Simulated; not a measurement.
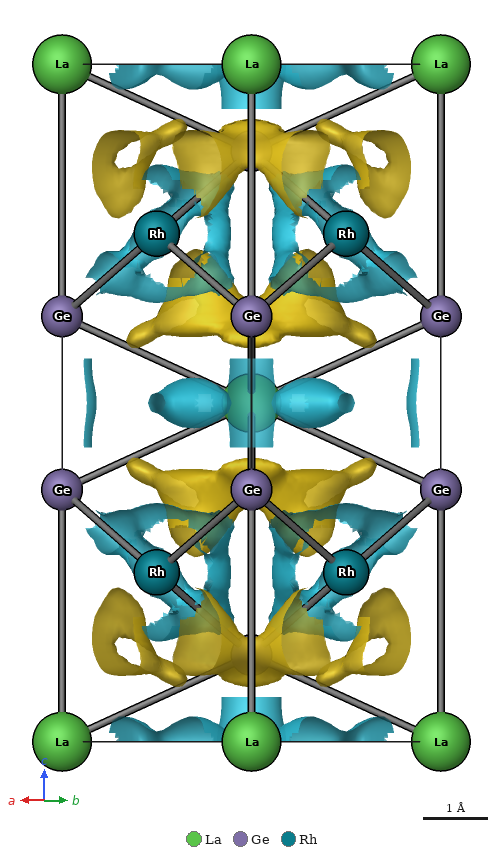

Figure 1: LaGe$_{2}$Rh$_{2}$. Density of the crystal less the densities of its La sublattice and of the rest (Ge and Rh), each computed alone with the atoms in place (the rest with spin, the La sublattice without): yellow surfaces at +0.02 and cyan ones at −0.02 e/Å³, in the conventional cell seen along [110] (the regions close to the nuclei are left out). Cores are masked to 1.0 Å (La), 0.8 Å (Ge) and 0.9 Å (Rh).

Space group I4/mmm; the calculation finds a residual pressure of about 2 GPa at this fixed cell. The cell comes from a database of computed structures, not from a measurement.

The calculation used DFT PBE, scalar-relativistic, plane waves, PAW.

Core electrons are frozen (PAW), so the fields are smoothed inside the atomic spheres.

Q: What does the difference density show?

A: Over the whole cell, outside the masked cores, the largest gain, 0.05 e/Å³, lies 1.0 Å from a rhodium nucleus, and the largest loss lies at the edge of the masked cores of Ge and Rh. About 0.8 e is rearranged for each La atom. By Bader's partition La carries +1.47 e, so it gives electrons to the rest. Among metals such charges hang on how the charge between the atoms is shared out.

Q: What is E(crystal) − E(La sublattice) − E(rest) for each La atom?

A: E(crystal) − E(La sublattice) − E(rest) is −5.5 eV for each La atom (negative: bound). The references are the frozen sublattices, not the elements, so this isn't a formation energy. A moment in a sublattice run without spin would make it less negative.

Run times: 3 timed runs behind this needed 8.1 to 83 s of wall time each, on 2 threads of Arm Neoverse N1. Launch command: `dft run input.yaml --threads 2 --pin off --max-ram 4096MiB --backend cpu --events-out ev --progress --plain --runs-dir out`. The hosts were shared with other jobs. The program was a development build.
